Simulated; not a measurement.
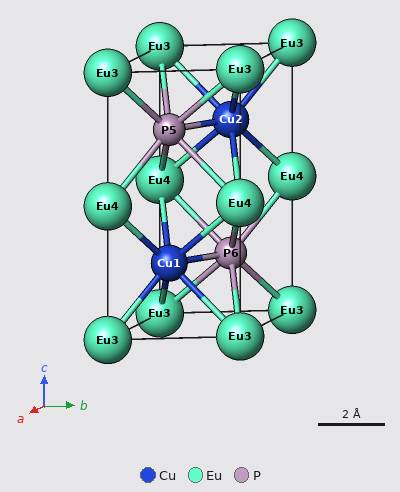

Fig. 1: The structure as given in the input (ball-and-stick view of the cell of the calculation, seen slightly off an axis; atoms are numbered from 1 in the order of the input). An atom can appear more than once, as a periodic image.

**Single-point calculation, with input and output: EuCuP**

The run: single-point calculation of EuCuP (P6₃/mmc, 6 atoms in the cell). Method and program: DFT PBEsol, scalar-relativistic, plane waves, PAW, spin-polarised.

The structure derives from a Materials Project entry. Figures and captions count atoms from 1; the log counts them from 0 in places.

## Input file
```yaml
crystal:
  lattice:
    - [4.05279571, 0.0, 0.0]
    - [-2.02639785, 3.50982404, 0.0]
    - [0.0, 0.0, 8.31693253]
  atoms:
    - { symbol: Cu, position: [0.6666666667, 0.3333333333, 0.25] }
    - { symbol: Cu, position: [0.3333333333, 0.6666666667, 0.75] }
    - { symbol: Eu, position: [0.0, 0.0, 0.0], spin: 7.0 }
    - { symbol: Eu, position: [0.0, 0.0, 0.5], spin: 7.0 }
    - { symbol: P, position: [0.6666666667, 0.3333333333, 0.75] }
    - { symbol: P, position: [0.3333333333, 0.6666666667, 0.25] }
basis:
  ecutwfc: 420
kpoints:
  mp_grid: { grid: [6, 6, 2] }
hamiltonian:
  xc: pbesol
scf:
  occupations: { method: gaussian, width: 0.1 }
  lower_state_search: "off"
output:
  forces: true
  stress: true
  eigenvalues: true
  populations: true
  hubbard: { sites: [{ species: Eu, l: f }] }
magnetization:
  spin_polarized: true
```

Run as:
```bash
dft run input.yaml --threads 8 --pin off --max-ram 14336MiB --backend cpu --events-out ev --progress --plain --runs-dir out
```

## What the program printed
```
Eu: projections on atomic orbitals take those of the free atom [Kr 4d10] 4f7 5s2 5p6 5d0 6s2, of charge +0.00 (hamiltonian.pseudopotentials.projection_atoms); the dataset's partial waves leave at most 1.0e-3 of an orbital's norm unspanned inside its sphere
Engine: dft, aarch64-unknown-linux-gnu
Pseudopotentials: kind: paw
Pseudopotential: Cu, paw, valence charge 19, recommended cutoff 420 eV (normal), Cu.paw
Pseudopotential: Eu, paw, valence charge 17, recommended cutoff 420 eV (normal), Eu.paw
Pseudopotential: P, paw, valence charge 5, recommended cutoff 420 eV (normal), P.paw
Functional definition: PBEsol
  exchange = pbesol_x
  correlation = pbesol_c
Crystal: 6 atoms, lattice volume = 118.305 Å³
Basis set: ecut = 420 eV, 2307 PW (Γ), exchange–correlation on 60×60×120 points (8 copies of the dense FFT grid, shifted against one another)
Bands: 58, of which v1, the nominal top of the filled ones, is band 41 counted from 1 (40 counted from 0)
Symmetry: 24 space group operations
Space group: P63/mmc (ITA 194), of the structure as read, at distance tolerance 4.9e-5 Å
Magnetic group: BNS 194.263 (UNI 1493), of the structure as read, at distance tolerance 4.9e-5 Å
k-points: 14 of 72
Non-local potential: Cu, projectors of the file, l = 0: 3, l = 1: 2, l = 2: 3, l = 3: 1
Non-local potential: Eu, projectors of the file, l = 0: 3, l = 1: 2, l = 2: 2, l = 3: 3
Non-local potential: P, projectors of the file, l = 0: 2, l = 1: 2, l = 2: 2
PAW form: soft (Blöchl's): semilocal exchange-correlation on the pseudo side does not see the compensation charge
PAW frozen core: Cu, regenerated for the run's functional, and the local potential with it (the file was generated under x = pbe(κ = 0.804, μ = 0.2195149727645171), c = pbe(β = 0.06672455060314922))
PAW frozen core: Eu, regenerated for the run's functional, and the local potential with it (the file was generated under x = pbe(κ = 0.804, μ = 0.2195149727645171), c = pbe(β = 0.06672455060314922))
PAW frozen core: P, regenerated for the run's functional, and the local potential with it (the file was generated under x = pbe(κ = 0.804, μ = 0.2195149727645171), c = pbe(β = 0.06672455060314922))
PAW one-centre angular grid: Cu, 590 points (default); XC on 64 Gauss nodes
PAW one-centre angular grid: Eu, 590 points (default); XC on 64 Gauss nodes
PAW one-centre angular grid: P, 110 points (default); XC on 64 Gauss nodes
Initial density: superposition of atomic densities (chi_scale 0.1, normalization cell)
Starting moments: Σ|m| = 14 μB on 2 of 6 sites
Initial wavefunctions: pseudopotential atomic-orbital guess
Functional: x = pbesol(κ = 0.804, μ = 0.12345679012345678), c = pbesol(β = 0.046)
SCF iter   1: F=—  HF=-31994.712952 eV  |F-HF|=—  |Δ(HF+E_count)|=         —  Δρ=3.13e-1 (↑3.13e-1 ↓2.40e-1)  dr2=1.04e2  dr2_m=5.56e1  M=14.712 μB ∫|m|=15.546 μB  β_m=1.00  ethr=3.10e-3  ⟨swp⟩=6.5  Hψ=6092  notcnv=0
preconditioner: auto → Kerker (q_TF=auto, 2.567 Å⁻¹)  [metal: Δε(μ)=0.050 eV  Ē_g=8.367 eV  σ=0.100 eV  W_gap=0.27  n_scr=36 (ndim 8)  ℏωp=26.9 eV  f_vac=0.000  D(μ)=5.54/eV (n_scr^D=48)]
spin=Collinear: Kerker preconditioning applied to the charge; magnetization (m = ρ↑ − ρ↓) channel mixes plain (no charge-response kernel on spin).
SCF iter   2: F=—  HF=-31979.867906 eV  |F-HF|=—  |Δ(HF+E_count)|=    1.48e1  Δρ=1.00e-1 (↑1.00e-1 ↓7.06e-2)  dr2=2.15e1  dr2_m=3.48e-1  M=13.587 μB ∫|m|=13.788 μB  β_m=0.30  ethr=3.10e-3  ⟨swp⟩=4.0  Hψ=4822  notcnv=0  defer=135
SCF iter   3: F=—  HF=-31984.515535 eV  |F-HF|=—  |Δ(HF+E_count)|=    4.65e0  Δρ=7.09e-2 (↑7.09e-2 ↓1.98e-2)  dr2=3.14e0  dr2_m=1.96e0  M=14.068 μB ∫|m|=14.568 μB  β_m=1.00  ethr=3.10e-3  ⟨swp⟩=3.3  Hψ=3788  notcnv=0  defer=141
SCF iter   4: F=—  HF=-31987.847423 eV  |F-HF|=—  |Δ(HF+E_count)|=    3.33e0  Δρ=3.73e-2 (↑3.73e-2 ↓1.03e-2)  dr2=1.91e0  dr2_m=2.93e-1  M=14.035 μB ∫|m|=14.391 μB  β_m=1.00  ethr=3.10e-3  ⟨swp⟩=2.8  Hψ=2753  notcnv=0  defer=144
SCF iter   5: F=—  HF=-31992.179122 eV  |F-HF|=—  |Δ(HF+E_count)|=    4.33e0  Δρ=2.01e-1 (↑2.01e-1 ↓1.26e-2)  dr2=4.34e1  dr2_m=1.10e1  M=11.106 μB ∫|m|=11.250 μB  β_m=0.30  ethr=2.33e-3  ⟨swp⟩=4.5  Hψ=4519  notcnv=0  defer=143
SCF iter   6: F=—  HF=-31990.867914 eV  |F-HF|=—  |Δ(HF+E_count)|=    1.31e0  Δρ=3.83e-2 (↑3.83e-2 ↓2.16e-2)  dr2=8.90e-1  dr2_m=7.98e-1  M=13.989 μB ∫|m|=14.264 μB  β_m=1.00  ethr=2.33e-3  ⟨swp⟩=4.1  Hψ=4098  notcnv=0  defer=139
SCF iter   7: F=—  HF=-31991.452018 eV  |F-HF|=—  |Δ(HF+E_count)|=   5.84e-1  Δρ=3.90e-2 (↑3.90e-2 ↓7.07e-3)  dr2=1.81e0  dr2_m=3.59e-1  M=14.063 μB ∫|m|=14.405 μB  β_m=1.00  ethr=1.09e-3  ⟨swp⟩=3.2  Hψ=2905  notcnv=0  defer=149
SCF iter   8: F=—  HF=-31991.956523 eV  |F-HF|=—  |Δ(HF+E_count)|=   5.05e-1  Δρ=2.96e-2 (↑2.96e-2 ↓6.32e-3)  dr2=1.14e0  dr2_m=1.94e-1  M=14.034 μB ∫|m|=14.341 μB  β_m=0.30  ethr=1.09e-3  ⟨swp⟩=2.8  Hψ=2145  notcnv=0  defer=151
Mixer restart at iter 8: flushing history
spin-set hold released at iteration 8 (site moments contracting): the magnetisation degrees of freedom join the quasi-Newton model from the next iteration; the mixer history was flushed
SCF iter   9: F=—  HF=-31992.062871 eV  |F-HF|=—  |Δ(HF+E_count)|=   1.06e-1  Δρ=2.93e-2 (↑2.93e-2 ↓3.95e-3)  dr2=7.47e-1  dr2_m=2.82e-1  M=13.886 μB ∫|m|=14.058 μB  β_m=0.26  ethr=1.09e-3  ⟨swp⟩=3.7  Hψ=3044  notcnv=0  defer=150
SCF iter  10: F=—  HF=-31992.070107 eV  |F-HF|=—  |Δ(HF+E_count)|=   7.24e-3  Δρ=1.19e-2 (↑1.19e-2 ↓3.61e-3)  dr2=2.29e-1  dr2_m=2.73e-2  M=13.991 μB ∫|m|=14.280 μB  β_m=0.34  ethr=9.11e-4  ⟨swp⟩=3.2  Hψ=2611  notcnv=0  defer=147
SCF iter  11: F=—  HF=-31992.158980 eV  |F-HF|=—  |Δ(HF+E_count)|=   8.89e-2  Δρ=5.61e-3 (↑5.61e-3 ↓4.47e-3)  dr2=8.16e-2  dr2_m=2.67e-3  M=13.981 μB ∫|m|=14.251 μB  β_m=0.29  ethr=2.80e-4  ⟨swp⟩=2.3  Hψ=2444  notcnv=0  defer=147
SCF iter  12: F=—  HF=-31992.180970 eV  |F-HF|=—  |Δ(HF+E_count)|=   2.20e-2  Δρ=4.57e-3 (↑4.57e-3 ↓1.38e-3)  dr2=1.39e-2  dr2_m=8.52e-3  M=13.972 μB ∫|m|=14.236 μB  β_m=0.64  ethr=9.95e-5  ⟨swp⟩=2.5  Hψ=2694  notcnv=0  defer=148
SCF iter  13: F=—  HF=-31992.185094 eV  |F-HF|=—  |Δ(HF+E_count)|=   4.12e-3  Δρ=3.74e-3 (↑3.74e-3 ↓4.57e-4)  dr2=1.17e-2  dr2_m=4.52e-3  M=13.975 μB ∫|m|=14.254 μB  β_m=0.82  ethr=1.69e-5  ⟨swp⟩=1.9  Hψ=1899  notcnv=0  defer=148
SCF iter  14: F=—  HF=-31992.184751 eV  |F-HF|=—  |Δ(HF+E_count)|=   3.43e-4  Δρ=2.37e-4 (↑2.37e-4 ↓9.02e-5)  dr2=8.06e-5  dr2_m=1.55e-5  M=13.982 μB ∫|m|=14.288 μB  β_m=0.91  ethr=1.42e-5  ⟨swp⟩=2.1  Hψ=1857  notcnv=0  defer=148
SCF iter  15: F=—  HF=-31992.184774 eV  |F-HF|=—  |Δ(HF+E_count)|=   2.30e-5  Δρ=1.87e-4 (↑1.87e-4 ↓9.11e-5)  dr2=5.56e-5  dr2_m=9.71e-6  M=13.983 μB ∫|m|=14.292 μB  β_m=0.95  ethr=9.82e-8  ⟨swp⟩=2.1  Hψ=2260  notcnv=0  defer=148
SCF iter  16: F=—  HF=-31992.184770 eV  |F-HF|=—  |Δ(HF+E_count)|=   3.85e-6  Δρ=3.17e-5 (↑3.17e-5 ↓2.11e-5)  dr2=2.57e-6  dr2_m=3.06e-7  M=13.983 μB ∫|m|=14.293 μB  β_m=0.85  ethr=6.78e-8  ⟨swp⟩=1.4  Hψ=1708  notcnv=0  defer=148
SCF iter  17: F=—  HF=-31992.184769 eV  |F-HF|=—  |Δ(HF+E_count)|=   2.92e-7  Δρ=3.51e-5 (↑3.51e-5 ↓1.83e-5)  dr2=2.31e-6  dr2_m=2.70e-7  M=13.983 μB ∫|m|=14.294 μB  β_m=0.92  ethr=3.13e-9  ⟨swp⟩=2.2  Hψ=2410  notcnv=0  defer=148
SCF iter  18: F=—  HF=-31992.184769 eV  |F-HF|=—  |Δ(HF+E_count)|=   8.15e-8  Δρ=3.62e-5 (↑3.62e-5 ↓3.34e-6)  dr2=1.52e-6  dr2_m=3.47e-7  M=13.983 μB ∫|m|=14.293 μB  β_m=0.71  ethr=2.81e-9  ⟨swp⟩=1.9  Hψ=2055  notcnv=0  defer=148
SCF iter  19: F=—  HF=-31992.184769 eV  |F-HF|=—  |Δ(HF+E_count)|=   9.60e-8  Δρ=1.08e-5 (↑1.08e-5 ↓3.09e-6)  dr2=1.68e-7  dr2_m=2.67e-8  M=13.983 μB ∫|m|=14.293 μB  β_m=0.86  ethr=1.86e-9  ⟨swp⟩=1.0  Hψ=1477  notcnv=0  defer=148
SCF iter  20: F=-31992.184769 eV  HF=-31992.184769 eV  |F-HF|=7.41e-8  |Δ(HF+E_count)|=  7.89e-10  Δρ=6.77e-6 (↑6.77e-6 ↓1.71e-6)  dr2=6.47e-8  dr2_m=1.09e-8  M=13.983 μB ∫|m|=14.293 μB  ethr=1.22e-10  ⟨swp⟩=12.6  Hψ=7177  notcnv=0
SCF 1 converged in 20 iterations: F = -31992.184769 eV  dr2 = 6.47e-8
  greatest PAW one-centre occupation: 1.000 electrons in one spin orbital (limit 2), on the Cu atom at site 1 (counted from 0), in its partial waves of l = 0
```

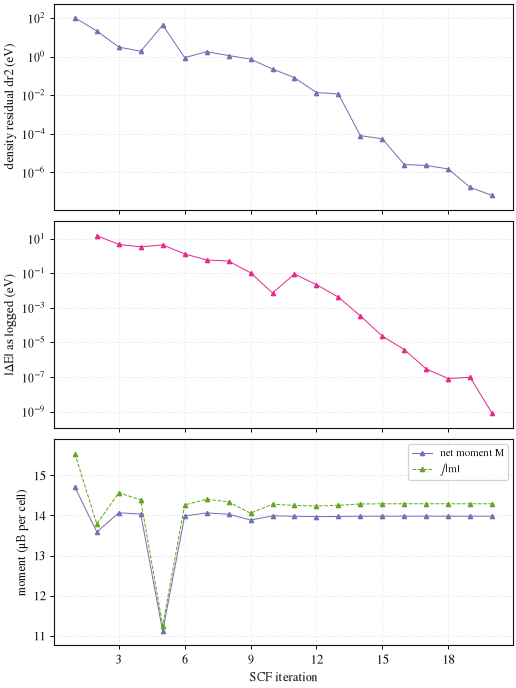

Fig. 2: Convergence of the self-consistent field: density residual dr2, size of the energy change and magnetic moment against the SCF iteration. The residual falls unevenly and jumps up by a factor of two or more 2 times on the way down. The net moment goes from 14.7 to 14.0 μB per cell, with excursions between 11.1 and 14.7 on the way.

```
SCF converged after 20 iterations
Magnetization: 13.9826 μB (47.9913 up, 34.0087 down)
Absolute magnetization: 14.2961 μB (∫|ρ↑−ρ↓|, with the PAW one-centre terms)
Spin contamination: 0.0632 ħ² per cell (⟨S²⟩ above its minimum at these occupations)
Per-site moments (μB) at R_I (Å): [(-0.005842250801224041, 0.965201611166181), (-0.005842250801224154, 0.965201611166181), (6.720852582728179, 1.291214708367429), (6.720852582728174, 1.291214708367429), (-0.04888624857503424, 0.965201611166181), (-0.04888624857503411, 0.965201611166181)]
Free energy (F): -31992.184769 eV
Harris-Foulkes:  -31992.184769 eV  (|F-HF|=7.41e-8)
Internal energy: -31992.163875 eV  (E = F + TS)
E sigma→0 (E₀):  -31992.174322 eV
Entropy (-TS):   -0.020894 eV (-3.482 meV/atom)
Fermi energy:    12.438346 eV
--- Per-component energies (eV) ---
  E_band       = -811.263839
  E_kinetic    = 1454.236632
  E_local      = -14320.368468  (includes V_loc(G=0)·N_el)
  E_nonlocal   = 1782.274064
  E_hartree    = 6192.389279
  E_xc         = -658.439124
  E_vxc        = -765.328147  (∫ρ·V_xc dr)
  E_paw        = -16924.977376  (= ΣΔE_a)
  E_vpaw       = -1346.855648  (= ΣTr[D̂ρ^β])
  E_aug_tail   = 0.000516  (compensation charges beyond the density's cutoff)
  E_ewald      = -9518.957656
  E_core_change = 1.678259  (= ΣΔE_core)
  E_smearing   = -0.020894  (= −TS)
  E_closure    = 0.000000  (closes the sum)
  Σ components = -31992.184769   (vs F -31992.184769, Δ=0.00e0)
--- Forces (eV/Å), atoms counted from 1 ---
  atom   1  Cu     0.00000000     0.00000000     0.00000000
  atom   2  Cu    -0.00000000    -0.00000000     0.00000000
  atom   3  Eu    -0.00000000     0.00000000    -0.00000000
  atom   4  Eu     0.00000000     0.00000000     0.00000000
  atom   5  P     -0.00000000     0.00000000     0.00000000
  atom   6  P      0.00000000    -0.00000000     0.00000000
  max |Σ_I F_I| component: 3.70e-17 eV/Å
--- Stress (GPa, compression-positive) ---
       -5.034637      -0.000000       0.000000
       -0.000000      -5.034637       0.000000
        0.000000       0.000000      -4.527223
  P = ⅓ Tr σ = -4.8655 GPa (-48.655 kbar)
--- Band table (eV; the first three rows and the last of 28) ---
  k-point 0 ↑: bands = ["-100.3551", "-100.3551", "-57.8820", "-57.8820", "-57.8760", "-57.8760", "-57.8760", "-57.8760", "-28.7131", "-28.7075", "-7.6632", "-7.4385", "-7.3637", "-7.3637", "-7.3472", "-7.3472", "0.9655", "1.8030", "7.4839", "7.8139", "7.8139", "8.0327", "8.0327", "8.6714", "8.9980", "8.9980", "9.1639", "9.1639", "9.2557", "10.4993", "11.7586", "11.7586", "11.7697", "11.7697", "11.9074", "12.0214", "12.1161", "12.1260", "12.1260", "12.1542", "12.1542", "12.1973", "12.1973", "12.2042", "12.2049", "12.4653", "12.5640", "13.2063", "13.2063", "13.6312", "13.9902", "13.9902", "14.4220", "14.4576", "14.4576", "15.7130", "16.4301", "16.4301"]
  k-point 1 ↑: bands = ["-100.3551", "-100.3551", "-57.8820", "-57.8820", "-57.8760", "-57.8760", "-57.8760", "-57.8760", "-28.7103", "-28.7103", "-7.5534", "-7.5534", "-7.3555", "-7.3555", "-7.3555", "-7.3555", "1.3577", "1.3577", "7.9220", "7.9220", "7.9220", "7.9220", "8.2096", "8.2096", "9.0760", "9.0760", "9.0760", "9.0760", "9.5854", "9.5854", "11.7668", "11.7668", "11.7668", "11.7668", "11.9334", "11.9334", "12.1417", "12.1417", "12.1552", "12.1552", "12.1552", "12.1552", "12.2045", "12.2045", "12.5227", "12.5227", "12.5227", "12.5227", "13.7905", "13.7905", "14.7020", "14.7020", "14.7245", "14.7245", "14.7245", "14.7245", "15.8434", "15.8434"]
  k-point 2 ↑: bands = ["-100.3551", "-100.3551", "-57.8820", "-57.8820", "-57.8760", "-57.8760", "-57.8760", "-57.8760", "-28.7096", "-28.7041", "-7.6379", "-7.4428", "-7.4277", "-7.4166", "-7.3802", "-7.3633", "1.2443", "1.8642", "7.7227", "7.7556", "7.7729", "7.9410", "8.1471", "8.7914", "8.8903", "9.0140", "9.1455", "9.2283", "9.2970", "10.4915", "10.5193", "10.8767", "11.3972", "11.4573", "12.0219", "12.0220", "12.1140", "12.1257", "12.1463", "12.1605", "12.1615", "12.1668", "12.1798", "12.1990", "12.2867", "12.3194", "12.3673", "12.4123", "12.7244", "13.8453", "13.9005", "14.8822", "15.2749", "15.5116", "15.8605", "15.9932", "16.1763", "16.3200"]
  k-point 13 ↓: bands = ["-100.3799", "-100.3799", "-57.9023", "-57.9023", "-57.9022", "-57.9022", "-57.9005", "-57.9005", "-25.6786", "-25.6786", "-5.3439", "-5.3439", "-5.3326", "-5.3326", "-5.2348", "-5.2348", "2.3383", "2.3383", "7.1996", "7.1996", "8.5462", "8.5462", "8.5741", "8.5741", "8.8574", "8.8574", "9.1945", "9.1945", "9.2169", "9.2169", "9.4455", "9.4455", "11.0672", "11.0672", "13.1581", "13.1581", "15.8080", "15.8080", "16.2703", "16.2703", "16.3512", "16.3512", "16.6667", "16.6667", "16.7135", "16.7135", "16.7662", "16.7662", "16.8009", "16.8009", "17.2966", "17.2966", "17.3827", "17.3827", "17.6267", "17.6267", "18.5169", "18.5169"]
--- Löwdin populations: 6 sites ---
  site symbol       q [e]    m [muB]
     0     Cu     18.3253    -0.0077
     1     Cu     18.3253    -0.0077
     2     Eu     17.0975     7.0606
     3     Eu     17.0975     7.0606
     4      P      5.3976    -0.0973
     5      P      5.3976    -0.0973
  spilling = 0.004382 (of n_electrons = 82.000000)
--- Occupation matrices: 2 shells (Löwdin-built; ε = 2.00e-2, provisional) ---
  Eu2 f_4F: site group D3d (-3m)
  Eu2 f_4F up     Tr n = 6.7455  λ = 0.943 0.943 0.947 0.973 0.978 0.978 0.985  [3× y(3x2-y2) 0.29 Eu(0.67) | 4× x(x2-3y2) 0.25 Eu(0.50)]
  Eu2 f_4F dn     Tr n = 0.0377  λ = 0.002 0.003 0.005 0.006 0.006 0.008 0.008  [7× z3 0.14 Eu(0.57)]
  Eu3 f_4F: site group D3d (-3m)
  Eu3 f_4F up     Tr n = 6.7455  λ = 0.943 0.943 0.947 0.973 0.978 0.978 0.985  [3× y(3x2-y2) 0.29 Eu(0.67) | 4× x(x2-3y2) 0.25 Eu(0.50)]
  Eu3 f_4F dn     Tr n = 0.0377  λ = 0.002 0.003 0.005 0.006 0.006 0.008 0.008  [7× z3 0.14 Eu(0.57)]
  Tr n, λ and their labels are of the run-group-symmetrised matrices; stabiliser: 24 of 48 elements of G0×{1,Θ} (closed), max defect 5.6e-15 at τ = 4.2e-3
```

## File populations.tsv
```
# site	symbol	l	j	q_up	q_dn
# orbitals = lowdin
# n_electrons = 82.000000
# spilling = 0.004382
# projection_atom_Eu: [Kr 4d10] 4f7 5s2 5p6 5d0 6s2
0	Cu	0_3S	-	0.994703	0.994519
0	Cu	0_4S	-	0.325933	0.320028
0	Cu	1_3P	-	2.998351	2.997883
0	Cu	2_3D	-	4.839810	4.854033
1	Cu	0_3S	-	0.994703	0.994519
1	Cu	0_4S	-	0.325933	0.320028
1	Cu	1_3P	-	2.998351	2.997883
1	Cu	2_3D	-	4.839810	4.854033
2	Eu	0_5S	-	0.972931	0.976355
2	Eu	0_6S	-	0.245668	0.211538
2	Eu	1_5P	-	2.991853	2.986277
2	Eu	2_5D	-	1.123078	0.806499
2	Eu	3_4F	-	6.745521	0.037745
3	Eu	0_5S	-	0.972931	0.976355
3	Eu	0_6S	-	0.245668	0.211538
3	Eu	1_5P	-	2.991853	2.986277
3	Eu	2_5D	-	1.123078	0.806499
3	Eu	3_4F	-	6.745521	0.037745
4	P	0_3S	-	0.705761	0.716169
4	P	1_3P	-	1.944403	2.031272
5	P	0_3S	-	0.705761	0.716169
5	P	1_3P	-	1.944403	2.031272
```

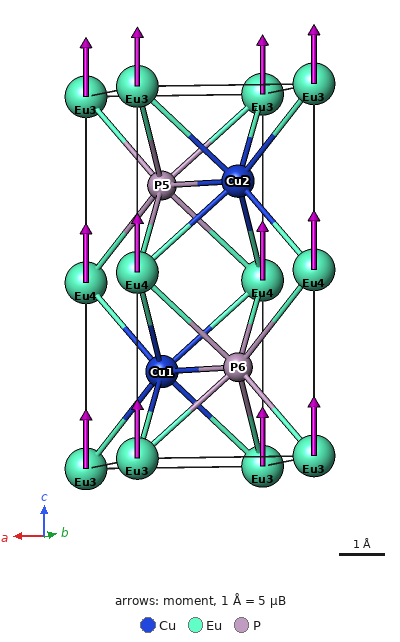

Fig. 3: Magnetic moments of the sites as pink arrows (ball-and-stick view of the cell of the calculation, seen at an oblique angle; atoms are numbered from 1 in the order of the input); small moments hardly show. The run is collinear, so the axis drawn is arbitrary. Site moments: Eu3, Eu4 (6.72 μB). They are counted near the atoms and needn't add up to the moment of the cell.

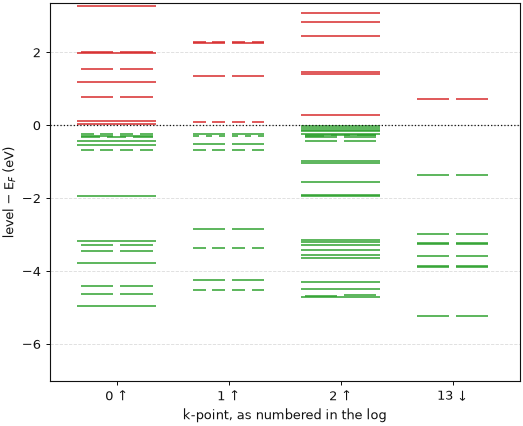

Fig. 4: Kohn–Sham levels near the Fermi level (dotted) at the few k-points that the log prints; levels within 0.02 eV of each other stand side by side. The system is metallic on the full mesh.

## Results in brief

```json
{"quantity": "outcome", "value": "converged"}
{"quantity": "space group (tolerance 0.01 Å)", "value": "P6₃/mmc (194)"}
{"quantity": "electrons treated", "value": "82"}
{"quantity": "free energy", "value": "−31992.1848 eV"}
{"quantity": "Fermi energy", "value": "12.438 eV"}
{"quantity": "gap on the k-point mesh", "value": "none (metallic)"}
{"quantity": "net moment of the cell", "value": "13.98 μB"}
{"quantity": "integrated absolute moment", "value": "14.30 μB"}
{"quantity": "pressure", "value": "−4.87 GPa"}
{"quantity": "largest force (length of the vector)", "value": "under 0.001 eV/Å"}
{"quantity": "hardware", "value": "8 threads of Arm Neoverse N1, 24 GiB of memory available, shared host"}
{"quantity": "wall time", "value": "6.8 s (CPU time 48 s)"}
{"quantity": "peak memory", "value": "0.71 GiB"}
```

The electronic state found may not be the lowest one.
